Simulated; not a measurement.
# Which axis? Three views of Cs₂S

Cs₂S, orthorhombic, space group Pnma (No. 62), a = 8.242 Å, b = 5.186 Å and c = 10.112 Å. Cell and atoms were relaxed with LDA.

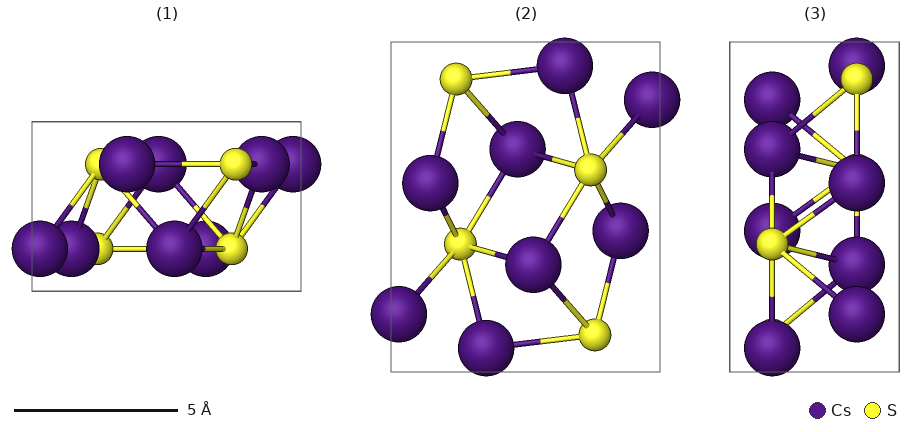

## Read from the plot

1. Panel (1) looks down which axis?
2. Panel (2) looks down which axis?
3. Panel (3) looks down which axis?

## Answers

1. Down c: its outline is spanned by a and b (8.24 by 5.19 Å), which the scale bar confirms.
2. Down b: its outline is spanned by a and c (8.24 by 10.11 Å), which the scale bar confirms.
3. Down a: its outline is spanned by b and c (5.19 by 10.11 Å), which the scale bar confirms.

The run says nothing on whether this crystal structure is the stable one.

The run (cell relaxation, LDA, Cs2S, 12 atoms, k-mesh 3×5×3, cutoff 420 eV) took 2.1 min on 1 thread of Arm Neoverse V2, shared host.
